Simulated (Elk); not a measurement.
# Which kernel shows the exciton? All-electron spectra of RbBr (Pm-3m)

Can a cheap TDDFT kernel stand in for the Bethe-Salpeter equation in RbBr (Pm-3m)?

Calculated with Elk 11.2.3 (patched build); LDA with a scissors shift, linear response and BSE, all-electron APW+lo.

## 1. Set-up

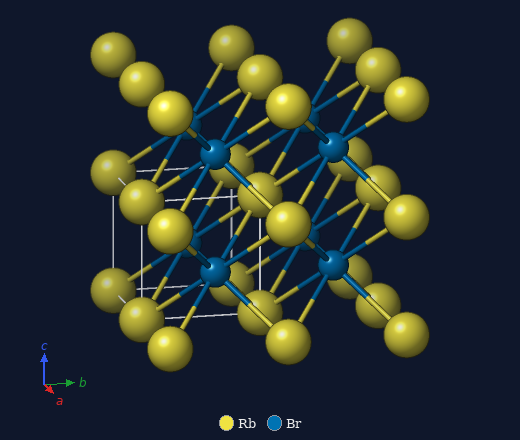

The cell as given, slightly off an axis (rubidium yellow, bromine blue). 2×2×2 cells are drawn. Some periodic images of atoms are drawn too.

The cell and positions are those that the Materials Project relaxed with its own functionals (PBE, PBE+U or r2SCAN), kept fixed. This is not the form that RbBr usually takes at ambient conditions.

## 2. Ground state

Contents of elk.in:

```
tasks
  0

xctype
  3

rgkmax
  8.5

gmaxvr
  18.0

lmaxapw
  10

lmaxo
  8

nxlo
  2

lorbcnd
  .true.

autolinengy
  .true.

tshift
  .false.

ngridk
  6 6 6

swidth
  0.0005

maxscl
  80

sppath
  './'

avec
  7.7971560660 0.0000000000 0.0000000000
  0.0000000000 7.7971560660 0.0000000000
  0.0000000000 0.0000000000 7.7971560660

atoms
  2
  'Rb.in'
  1
  0.0000000000 0.0000000000 0.0000000000
  'Br.in'
  1
  0.5000000000 0.5000000000 0.5000000000
```

Command:

```sh
> OMP_NUM_THREADS=4 elk > log
```

Numbers of over 12 decimals in the logs are rounded to 6 here.

The log of the run:

```text
┌─────────────────────────┐
│ Elk code version 11.2.3 │
└─────────────────────────┘

All units are atomic (Hartree, Bohr, etc.)

┌─────────────────────────────────────────────────┐
│ Ground-state run starting from atomic densities │
└─────────────────────────────────────────────────┘

Lattice vectors :
   7.797156066       0.000000000       0.000000000
   0.000000000       7.797156066       0.000000000
   0.000000000       0.000000000       7.797156066

Reciprocal lattice vectors :
  0.8058303892       0.000000000       0.000000000
   0.000000000      0.8058303892       0.000000000
   0.000000000       0.000000000      0.8058303892

Unit cell volume      :    474.0331144
Brillouin zone volume :   0.5232761297

Muffin-tin inner radius fraction :   0.1000000000E-01

Nuclei treated as point charges

Species : 1 (Rb)
 parameters loaded from : Rb.in
 name : rubidium
 nuclear charge    :   -37.00000000
 electronic charge :    37.00000000
 atomic mass :    155798.2686
 muffin-tin radius :    2.600000000
 number of radial points in muffin-tin :    597
 inner part over the whole radius :   0.9947532429E-02
 number on inner part of muffin-tin    :    424
 approximate nuclear radius :   0.7999050501E-04
 number of mesh points to nuclear radius :    207
 atomic positions (lattice), magnetic fields (Cartesian) :
  1 :   0.00000000  0.00000000  0.00000000    0.00000000  0.00000000  0.00000000

Species : 2 (Br)
 parameters loaded from : Br.in
 name : bromine
 nuclear charge    :   -35.00000000
 electronic charge :    35.00000000
 atomic mass :    145656.0816
 muffin-tin radius :    2.400000000
 number of radial points in muffin-tin :    497
 inner part over the whole radius :   0.9934012010E-02
 number on inner part of muffin-tin    :    352
 approximate nuclear radius :   0.7858070945E-04
 number of mesh points to nuclear radius :    172
 atomic positions (lattice), magnetic fields (Cartesian) :
  1 :   0.50000000  0.50000000  0.50000000    0.00000000  0.00000000  0.00000000

Total number of atoms per unit cell :    2
Total muffin-tin volume :    131.5280124
 ratio of muffin-tin to unit cell volume :   0.2774658741

Spin treatment :
 spin-unpolarised

Number of Bravais lattice symmetries :   48
Number of crystal symmetries         :   48
Crystal has inversion symmetry
Real symmetric eigensolver will be used

k-point grid :      6     6     6
k-point offset :    0.000000000       0.000000000       0.000000000
k-point set is reduced with full crystal symmetry group
Total number of k-points :       20

Muffin-tin radius times maximum |G+k| :    8.500000000
 using average radius
Maximum |G+k| for APW functions       :    3.400000000
Maximum (1/2)|G+k|²                   :    5.780000000
Maximum |G| for potential and density :    18.00000000
Constant for pseudocharge density :   12
 order of it for each species :   19  19
[...]
└─────────────────┘

Energies :
 Fermi                       :    -0.86527904926510E-01
 sum of occupied eigenvalues :     -3267.2130263981
 electron kinetic            :      5729.7822742897
 core electron kinetic       :      5453.8307696652
 Coulomb                     :     -11125.279309449
 Coulomb potential           :     -8741.8869873614
 nuclear-nuclear             :     -605.15422188964
 electron-nuclear            :     -12306.597062233
 Hartree                     :      1786.4719746735
 Madelung                    :     -6754.3358157686
 xc potential                :     -255.10831332635
 exchange                    :     -179.76357465780
 correlation                 :     -6.556611
 electron entropic           :    -0.10453966182501E-11
 total energy                :     -5581.8172209740

Difference between fixed linearisation and Fermi energies (dlefe) :  -0.1620746261

Density of states at Fermi energy :   0.1999724310E-06
 (states/Hartree/unit cell)

Estimated indirect band gap :   0.1623733089
 from k-point 10 to k-point 1
Estimated direct band gap   :   0.1666162660
 at k-point 1

Charges :
 core                        :    46.00000000
 valence                     :    26.00000000
 interstitial                :    3.011939213
 muffin-tins (core leakage)
  species : 1 (Rb)
   atom 1                    :    35.32833663     (  0.8971608528E-04)
  species : 2 (Br)
   atom 1                    :    33.65972416     (  0.1725434938E-04)
 total in muffin-tins        :    68.98806079
 total calculated charge     :    71.99990293
 total charge                :    72.00000000
 error                       :   0.9707266645E-04

[... loops left out ...]

┌──────────────────┐
│ Loop number : 15 │
└──────────────────┘

Energies :
 Fermi                       :     0.46610098607796E-01
 sum of occupied eigenvalues :     -3259.6539887304
 electron kinetic            :      5729.9050320607
 core electron kinetic       :      5454.0209146000
 Coulomb                     :     -11125.064604535
 Coulomb potential           :     -8742.7478667818
 nuclear-nuclear             :     -605.15422188964
 electron-nuclear            :     -12305.335623524
 Hartree                     :      1785.4252408786
 Madelung                    :     -6753.6906711445
 xc potential                :     -246.81115400928
 exchange                    :     -179.71945259590
 correlation                 :     -6.554052
 electron entropic           :    -0.10336864852498E-11
 total energy                :     -5581.4330772834

Difference between fixed linearisation and Fermi energies (dlefe) :  -0.1917647852

Density of states at Fermi energy :   0.1999717251E-06
 (states/Hartree/unit cell)

Estimated indirect band gap :   0.1350431030
 from k-point 10 to k-point 1
Estimated direct band gap   :   0.1408297375
 at k-point 1

Charges :
 core                        :    46.00000000
 valence                     :    26.00000000
 interstitial                :    3.128453300
 muffin-tins (core leakage)
  species : 1 (Rb)
   atom 1                    :    35.38004936     (  0.8741788741E-04)
  species : 2 (Br)
   atom 1                    :    33.49149734     (  0.1714274919E-04)
 total in muffin-tins        :    68.87154670
 total calculated charge     :    71.99990541
 total charge                :    72.00000000
 error                       :   0.9458913914E-04

┌──────────────────────────────┐
│ Self-consistent loop stopped │
└──────────────────────────────┘

Wrote STATE.OUT
```

It took 10 s on 4 threads of Arm Neoverse V1, shared host; peak memory 0.19 GiB.

Gap 3.67 eV, least direct gap 3.83 eV on this mesh.

## 3. TB09 potential

The TB09 potential is fitted to give wider gaps than a GGA at the cost of a density functional; the difference of the two least direct gaps sets the scissors shift.

Changes to elk.in since step 2:

```diff
@@ -4,3 +4,3 @@
 xctype
-  3
+  100 208 12
 
@@ -18,9 +18,3 @@
 
-nxlo
-  2
-
 lorbcnd
-  .true.
-
-autolinengy
   .true.
@@ -37,3 +31,12 @@
 maxscl
-  80
+  35
+
+mixtype
+  3
+
+epspot
+  1.e-5
+
+epsengy
+  1.0
```

Command:

```sh
> OMP_NUM_THREADS=4 elk > log
```

The log of the run:

```text
┌─────────────────────────┐
│ Elk code version 11.2.3 │
└─────────────────────────┘

All units are atomic (Hartree, Bohr, etc.)

┌─────────────────────────────────────────────────┐
│ Ground-state run starting from atomic densities │
└─────────────────────────────────────────────────┘

Lattice vectors :
   7.797156066       0.000000000       0.000000000
   0.000000000       7.797156066       0.000000000
   0.000000000       0.000000000       7.797156066

Reciprocal lattice vectors :
  0.8058303892       0.000000000       0.000000000
[...]
valence                     :    26.00000000
 interstitial                :    2.857109808
 muffin-tins (core leakage)
  species : 1 (Rb)
   atom 1                    :    35.47442343     (  0.8625818829E-04)
  species : 2 (Br)
   atom 1                    :    33.66846676     (  0.2081666700E-04)
 total in muffin-tins        :    69.14289019
 total calculated charge     :    71.99990395
 total charge                :    72.00000000
 error                       :   0.9604998098E-04

Tran-Blaha '09 constant c :    1.337974272

┌──────────────────────────────┐
│ Self-consistent loop stopped │
└──────────────────────────────┘

Wrote STATE.OUT
[key lines of the parts left out:]
total energy                :     -5394.6513138792
```

Wall time 55 s (4 threads); peak memory 0.24 GiB.

Gap 6.30 eV, least direct gap 6.42 eV on this mesh. The potential's own target was not met, but the gap had settled. The shift taken is 2.588 eV.

## 4. Shifted mesh for spectra

Spectra converge faster on a mesh shifted off the symmetry points, so the states are solved again there.

Changes to elk.in since step 3:

```diff
@@ -4,3 +4,3 @@
 xctype
-  100 208 12
+  3
 
@@ -18,3 +18,9 @@
 
+nxlo
+  2
+
 lorbcnd
+  .true.
+
+autolinengy
   .true.
@@ -25,3 +31,3 @@
 ngridk
-  6 6 6
+  4 4 4
 
@@ -31,12 +37,9 @@
 maxscl
-  35
+  80
 
-mixtype
-  3
+vkloff
+  0.05 0.15 0.25
 
-epspot
-  1.e-5
-
-epsengy
-  1.0
+nempty
+  10
```

Command:

```sh
> OMP_NUM_THREADS=4 elk > log
```

The log of the run:

```text
┌─────────────────────────┐
│ Elk code version 11.2.3 │
└─────────────────────────┘

All units are atomic (Hartree, Bohr, etc.)

┌─────────────────────────────────────────────────┐
│ Ground-state run starting from atomic densities │
└─────────────────────────────────────────────────┘

Lattice vectors :
   7.797156066       0.000000000       0.000000000
   0.000000000       7.797156066       0.000000000
   0.000000000       0.000000000       7.797156066

Reciprocal lattice vectors :
  0.8058303892       0.000000000       0.000000000
[...]
Charges :
 core                        :    46.00000000
 valence                     :    26.00000000
 interstitial                :    3.128052583
 muffin-tins (core leakage)
  species : 1 (Rb)
   atom 1                    :    35.38002072     (  0.8741702123E-04)
  species : 2 (Br)
   atom 1                    :    33.49192669     (  0.1714381501E-04)
 total in muffin-tins        :    68.87194742
 total calculated charge     :    71.99990579
 total charge                :    72.00000000
 error                       :   0.9421026373E-04

┌──────────────────────────────┐
│ Self-consistent loop stopped │
└──────────────────────────────┘

Wrote STATE.OUT
[key lines of the parts left out:]
total energy                :     -5581.4330229038
```

It took 25 s on 4 threads; peak memory 0.21 GiB; 90 s of CPU time.

Gap 3.84 eV, least direct gap 3.99 eV on this mesh.

## 5. Independent particles

The simplest spectrum: a sum over transitions, no local fields.

Changes to elk.in since step 4:

```diff
@@ -1,3 +1,4 @@
 tasks
-  0
+  120
+  121
 
@@ -33,8 +34,2 @@
 
-swidth
-  0.0005
-
-maxscl
-  80
-
 vkloff
@@ -44,2 +39,20 @@
   10
+
+swidth
+  0.00551
+
+scissor
+  0.09512
+
+gmaxrf
+  2.5
+
+wplot
+  308 100 0
+  0.0 0.5667
+
+optcomp
+  1 1
+  2 2
+  3 3
```

Command:

```sh
> OMP_NUM_THREADS=4 elk > log
```

The log of the run:

```text
┌─────────────────────────────────┐
│ Elk code version 11.2.3 started │
└─────────────────────────────────┘

┌────────────────────┐
│ Current task : 120 │
└────────────────────┘

Info(genpmat): 1 of 64 k-points
Info(genpmat): 2 of 64 k-points
[... further progress lines ...]

Info(writepmat):
 momentum matrix elements written to file PMAT.OUT

┌────────────────────┐
│ Current task : 121 │
└────────────────────┘
Info(dielectric): 1 of 64 k-points
Info(dielectric): 3 of 64 k-points
[... further progress lines ...]

Info(dielectric):
 dielectric tensor written to EPSILON_ij.OUT
 optical conductivity written to SIGMA_ij.OUT
 for components
  i = 1, j = 1
  i = 2, j = 2
  i = 3, j = 3

┌──────────────────┐
│ Elk code stopped │
└──────────────────┘
```

The job ended after 1.8 s (4 threads; peak memory 0.15 GiB).

ε(0) = 2.78, tallest peak 5.22 at 9.11 eV.

## 6. RPA with local fields

Local fields come in through the Hartree kernel.

Changes to elk.in since step 5:

```diff
@@ -1,4 +1,3 @@
 tasks
-  120
-  121
+  320
 
@@ -47,3 +46,3 @@
 gmaxrf
-  2.5
+  1.5
 
@@ -57,2 +56,5 @@
   3 3
+
+fxctype
+  1
```

Command:

```sh
> OMP_NUM_THREADS=4 elk > log
```

The log of the run:

```text
┌─────────────────────────────────┐
│ Elk code version 11.2.3 started │
└─────────────────────────────────┘

┌────────────────────┐
│ Current task : 320 │
└────────────────────┘
Info(tddftlr): 1 of 64 k-points
Info(tddftlr): 2 of 64 k-points
[... further progress lines ...]

Info(tddftlr):
 Dielectric tensor written to EPSILON_TDDFT_ij.OUT
 Inverse written to EPSINV_TDDFT_ij.OUT
 Macroscopic part written to EPSM_TDDFT_ij.OUT
 for components
  i = 1, j = 1
  i = 2, j = 2
  i = 3, j = 3

 Faraday angle parameters Δδ and Δβ written to FARADAY.OUT
 MOKE Kerr angle written to KERR_TDDFT.OUT
 Magnetic linear dichroism (MLD) spectrum written to MLD.OUT

 Note that the q-vector is zero and therefore the head of the
 tensor is a 3 × 3 matrix and the wings are 3 × ngrf matrices

┌──────────────────┐
│ Elk code stopped │
└──────────────────┘
```

Run time: 7.8 s. Hardware: 4 threads; peak memory 0.16 GiB; 29 s of CPU time.

ε(0) = 2.45, tallest peak 3.67 at 9.16 eV.

## 7. Bootstrap kernel

The bootstrap kernel is long-ranged and tied to the screening, and can bind an exciton.

Changes to elk.in since step 6:

```diff
@@ -58,3 +58,3 @@
 fxctype
-  1
+  210
```

Command:

```sh
> OMP_NUM_THREADS=4 elk > log
```

The log of the run:

```text
┌─────────────────────────────────┐
│ Elk code version 11.2.3 started │
└─────────────────────────────────┘

┌────────────────────┐
│ Current task : 320 │
└────────────────────┘
Info(tddftlr): 1 of 64 k-points
Info(tddftlr): 2 of 64 k-points
[... further progress lines ...]
Info(tddftlr): done 10 bootstrap iterations
 head of matrix v⁻¹⸍² f_xc v⁻¹⸍² :   0.2626295457
  multiplied by -4π gives α :   -3.300300205

Info(tddftlr):
 Dielectric tensor written to EPSILON_TDDFT_ij.OUT
 Inverse written to EPSINV_TDDFT_ij.OUT
 Macroscopic part written to EPSM_TDDFT_ij.OUT
 for components
  i = 1, j = 1
  i = 2, j = 2
  i = 3, j = 3

 Faraday angle parameters Δδ and Δβ written to FARADAY.OUT
 MOKE Kerr angle written to KERR_TDDFT.OUT
 Magnetic linear dichroism (MLD) spectrum written to MLD.OUT

 Note that the q-vector is zero and therefore the head of the
 tensor is a 3 × 3 matrix and the wings are 3 × ngrf matrices

┌──────────────────┐
│ Elk code stopped │
└──────────────────┘
```

Elapsed: 8.1 s, on 4 threads; peak memory 0.16 GiB; 29 s of CPU time.

ε(0) = 2.89, tallest peak 5.95 at 8.26 eV.

## 8. Adiabatic LDA kernel

A local kernel lacks the 1/q² term that binds excitons in a solid.

Changes to elk.in since step 7:

```diff
@@ -58,3 +58,3 @@
 fxctype
-  210
+  3
```

Command:

```sh
> OMP_NUM_THREADS=4 elk > log
```

The log of the run:

```text
┌─────────────────────────────────┐
│ Elk code version 11.2.3 started │
└─────────────────────────────────┘

┌────────────────────┐
│ Current task : 320 │
└────────────────────┘
Info(tddftlr): 1 of 64 k-points
Info(tddftlr): 2 of 64 k-points
[... further progress lines ...]

Info(tddftlr):
 Dielectric tensor written to EPSILON_TDDFT_ij.OUT
 Inverse written to EPSINV_TDDFT_ij.OUT
 Macroscopic part written to EPSM_TDDFT_ij.OUT
 for components
  i = 1, j = 1
  i = 2, j = 2
  i = 3, j = 3

 Faraday angle parameters Δδ and Δβ written to FARADAY.OUT
 MOKE Kerr angle written to KERR_TDDFT.OUT
 Magnetic linear dichroism (MLD) spectrum written to MLD.OUT

 Note that the q-vector is zero and therefore the head of the
 tensor is a 3 × 3 matrix and the wings are 3 × ngrf matrices

┌──────────────────┐
│ Elk code stopped │
└──────────────────┘
```

Wall time 11 s (4 threads); peak memory 0.16 GiB; 32 s of CPU time.

ε(0) = 2.58, tallest peak 4.16 at 9.16 eV.

## 9. Inverse dielectric matrix

The static inverse dielectric matrix screens the electron-hole attraction in the next steps.

Changes to elk.in since step 8:

```diff
@@ -1,3 +1,3 @@
 tasks
-  320
+  180
 
@@ -46,3 +46,3 @@
 gmaxrf
-  1.5
+  2.5
 
@@ -56,5 +56,2 @@
   3 3
-
-fxctype
-  3
```

Command:

```sh
> OMP_NUM_THREADS=4 elk > log
```

The log of the run:

```text
┌─────────────────────────────────┐
│ Elk code version 11.2.3 started │
└─────────────────────────────────┘

┌────────────────────┐
│ Current task : 180 │
└────────────────────┘

Info(epsinv): 1 of 10 q-points
Info(epsinv): 2 of 10 q-points
[... further progress lines ...]

Info(writeepsinv):
 inverse RPA dielectric function, ϵ⁻¹(G,G',q,w), written to EPSINV.OUT

┌──────────────────┐
│ Elk code stopped │
└──────────────────┘
```

Run time: 2.4 min. Hardware: 4 threads; peak memory 0.17 GiB; 9.3 min of CPU time.

## 10. BSE

Light makes an electron and a hole together. The Bethe-Salpeter equation adds their screened attraction and their exchange, in a window of bands around the gap.

Changes to elk.in since step 9:

```diff
@@ -1,3 +1,5 @@
 tasks
-  180
+  185
+  186
+  187
 
@@ -57,2 +59,8 @@
 
+nvbse
+  3
+
+ncbse
+  3
+
 sppath
```

Command:

```sh
> OMP_NUM_THREADS=4 elk > log
```

The log of the run:

```text
┌─────────────────────────────────┐
│ Elk code version 11.2.3 started │
└─────────────────────────────────┘

┌────────────────────┐
│ Current task : 185 │
└────────────────────┘

Info(writehmlbse): setting up BSE Hamiltonian matrix
Info(hmlxbse): 1 of 64 k-points
Info(hmlxbse): 2 of 64 k-points
[... further progress lines ...]

Info(writehmlbse): BSE Hamiltonian matrix written to HMLBSE.OUT

┌────────────────────┐
│ Current task : 186 │
└────────────────────┘
Info(writeevbse): diagonalising the BSE Hamiltonian matrix

Info(writeevbse):
 BSE eigenvectors and eigenvalues written to EVBSE.OUT
 BSE eigenvalues written to EIGVAL_BSE.OUT

┌────────────────────┐
│ Current task : 187 │
└────────────────────┘

Info(dielectric_bse):
 dielectric tensor written to EPSILON_BSE_ij.OUT
 for components
  i = 1, j = 1
  i = 2, j = 2
  i = 3, j = 3

┌──────────────────┐
│ Elk code stopped │
└──────────────────┘
```

Run time: 58 s. Hardware: 4 threads; peak memory 0.17 GiB.

ε(0) = 2.18, tallest peak 5.50 at 7.76 eV; lowest state 5.584 eV.

The ε₂, BSE has structure finer than the step of the table below, so its rows give means over 1 eV, whole bins alone (the curve runs from 0 to 15.4 eV). Peaks (eV: height): 5.6: 4.16, 7.0: 3.98, 7.8: 5.50.

Broadening 0.15 eV; scissors 2.59 eV from TB09; shifted mesh; transition window only; mean of xx, yy and zz. Limits: finite bands, cutoff and mesh; coarse k mesh; exciton not shown settled in the k mesh. Table of ε₂, BSE by photon energy; means over each step:

| photon energy (eV) | ε₂, BSE |
| --- | --- |
| 1 | 0.00765 |
| 2 | 0.0178 |
| 3 | 0.0357 |
| 4 | 0.0831 |
| 5 | 0.607 |
| 6 | 2.64 |
| 7 | 3.35 |
| 8 | 3.15 |
| 9 | 1.86 |
| 10 | 1.04 |
| 11 | 0.388 |
| 12 | 0.0588 |
| 13 | 0.0275 |
| 14 | 0.0172 |

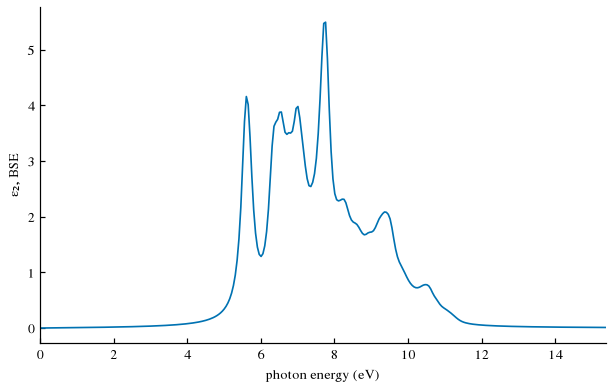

ε₂, BSE, plotted against photon energy.

## 11. BSE, triplet (no exchange term)

Changes to elk.in since step 10:

```diff
@@ -65,2 +65,5 @@
 
+hxbse
+  .false.
+
 sppath
```

Command:

```sh
> OMP_NUM_THREADS=4 elk > log
```

The log of the run:

```text
┌─────────────────────────────────┐
│ Elk code version 11.2.3 started │
└─────────────────────────────────┘

┌────────────────────┐
│ Current task : 185 │
└────────────────────┘

Info(writehmlbse): setting up BSE Hamiltonian matrix
Info(hmldbse): 1 of 64 k-points
Info(hmldbse): 2 of 64 k-points
[... further progress lines ...]

Info(writehmlbse): BSE Hamiltonian matrix written to HMLBSE.OUT

┌────────────────────┐
│ Current task : 186 │
└────────────────────┘
Info(writeevbse): diagonalising the BSE Hamiltonian matrix

Info(writeevbse):
 BSE eigenvectors and eigenvalues written to EVBSE.OUT
 BSE eigenvalues written to EIGVAL_BSE.OUT

┌────────────────────┐
│ Current task : 187 │
└────────────────────┘

Info(dielectric_bse):
 dielectric tensor written to EPSILON_BSE_ij.OUT
 for components
  i = 1, j = 1
  i = 2, j = 2
  i = 3, j = 3

┌──────────────────┐
│ Elk code stopped │
└──────────────────┘
```

Run time: 47 s. Hardware: 4 threads; peak memory 0.17 GiB.

The lowest triplet lies at 5.524 eV; without spin-orbit coupling triplets are dark, so no spectrum is read.

(Continued in part 2 of 2.)

[Paths, hosts, dates, memory and timing lines, banners, echoed tables and standing remarks are left out of the program output.]

[Logs are printed without paths, hosts, clocks, repeated set-up lines and the standing remarks that a program may print on its own settings, such as how far it seeks lower states.]

[Runs of the session that timed out or met a known fault of the program may be left out.]

[Hosts, paths, dates, database ids (printed as entryN), source tags and the programs' standing remarks are cut or masked in the printed files.]
